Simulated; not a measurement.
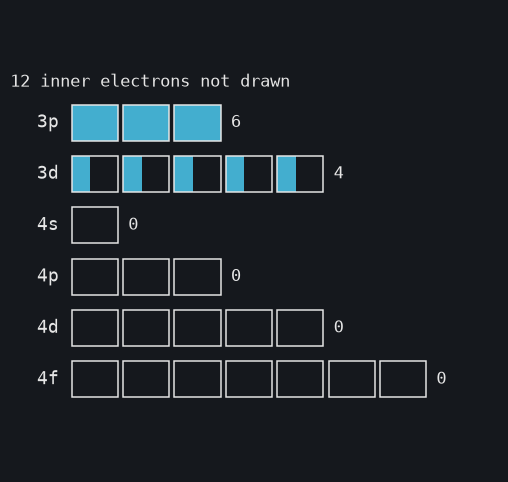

The outer shells as the input fills them: a box for each of the 2l + 1 orbitals, shaded by the share of the shell that is filled, with the electron count at the right.

## Mn³⁺: atomic calculation

Mn³⁺ (Z = 25, 22 electrons) in the configuration [Ar] 3d4 (high spin). Computed at this level: non-relativistic Kohn-Sham, PBEsol, spin-polarised, spherical densities, point nucleus (the in-house radial solver).

**Results in brief**

| quantity | value |
| --- | --- |
| outcome | converged |
| total energy | −1147.5317 hartree |
| kinetic energy | 1146.5595 hartree |
| electron–nucleus energy | −2699.0523 hartree |
| Hartree energy | 454.614032 hartree |
| exchange–correlation energy | −49.652989 hartree |
| radius at density 0.001 e/bohr³ | 2.74 bohr |
| SCF iterations | 14 |
| hardware | 1 CPU thread, shared host |

**The input**
```
Z 25
configuration [Ar] 3d4 4s0 4p0 4d0 4f0
relativity non-relativistic
functional pbe_sol,pbe_sol
spin polarised
nucleus point
```

Energies in input and log are in hartree, lengths in bohr.

**The program's output**
```
1s      1   1.0000        -235.31640286
2s      1   1.0000         -28.27328292
2p      1   3.0000         -24.43079509
3s      1   1.0000          -4.46609547
3p      1   3.0000          -3.36265575
3d      1   4.0000          -1.58255150
4s      1   0.0000          -1.11260151
4p      1   0.0000          -0.86767313
4d      1   0.0000          -0.52860528
4f      1   0.0000          -0.32013419
1s      2   1.0000        -235.31678539
2s      2   1.0000         -28.19609771
2p      2   3.0000         -24.37284779
3s      2   1.0000          -4.29351051
3p      2   3.0000          -3.19233957
3d      2   0.0000          -1.41877879
4s      2   0.0000          -1.03662715
4p      2   0.0000          -0.80031021
4d      2   0.0000          -0.47790746
4f      2   0.0000          -0.29513982
Etot -1147.5317059016352
Ekin 1146.5595085988575
Encl -2699.052257194334
Eh 454.61403150285685
Exc -49.65298880901591
err 3.2309658221158085e-09
it 14
```

**Orbitals**

```tsv
orbital	occupation	energy (eV)	⟨r⟩ (bohr)	outer maximum (bohr)
1s down	1	−6403.3	0.06161	0.0406
1s up	1	−6403.3	0.06161	0.0406
2s up	1	−769.355	0.2829	0.236
2s down	1	−767.255	0.2824	0.235
2p up	3	−664.796	0.2487	0.190
2p down	3	−663.219	0.2481	0.189
3s up	1	−121.529	0.8517	0.741
3s down	1	−116.832	0.8549	0.742
3p up	3	−91.503	0.8906	0.751
3p down	3	−86.868	0.8961	0.752
3d up	4	−43.063	1.028	0.735
3d down	0	−38.607	1.058	0.744
4s up	0	−30.275	2.330	2.09
4p up	0	−23.611	2.646	2.37
```

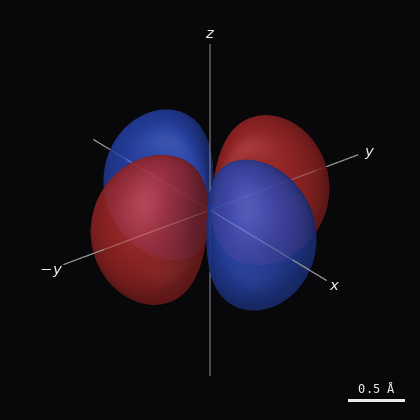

The 3d(x²−y²) orbital of up spin. The radial function comes from the spherical calculation and is multiplied by a real spherical harmonic; the overall sign is chosen so that the largest lobe of P(r) is positive. The surface of constant |ψ| that holds about 95 % of the electron is drawn, blue where ψ is positive and red where it is negative. It has two nodal planes at 45° to x and y and no radial node. The maximum of P² lies at 0.735 bohr, ⟨r⟩ = 1.03 bohr, 90 % of the charge lies within 1.71 bohr, and the eigenvalue is −43.1 eV, with 4 electrons in the shell for this spin.

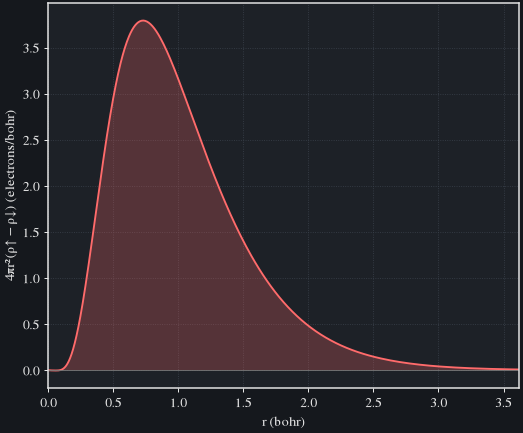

The radial spin density. The curve integrates to 4 unpaired electrons, held by 3d (+4). Its largest value, 3.79 electrons/bohr, lies near r = 0.73 bohr. Regions of the opposite sign are negligible. At the nucleus the spin density is −0.959 bohr⁻³.

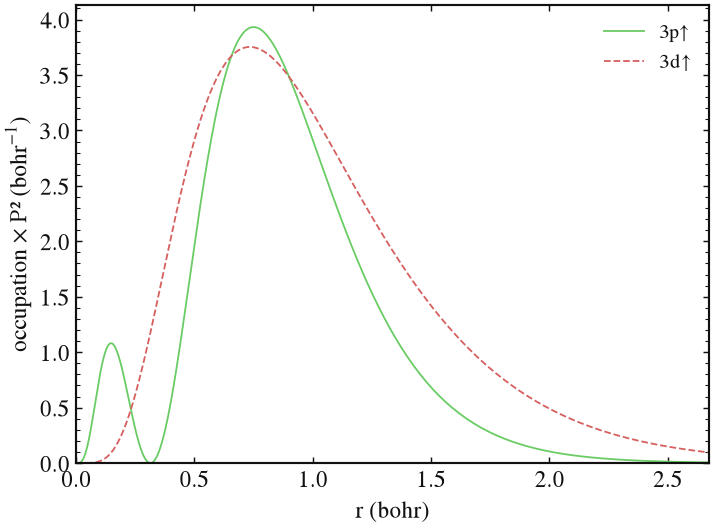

The radial probability densities P² of 3p up and 3d up, each times its occupation. 3p up: outer maximum at 0.751 bohr, ⟨r⟩ = 0.891 bohr, 1 node, eigenvalue −91.5 eV; 3d up: outer maximum at 0.735 bohr, ⟨r⟩ = 1.03 bohr, 0 nodes, eigenvalue −43.1 eV.

Time and hardware: the run behind this took 0.18 s on one thread (processor not recorded).
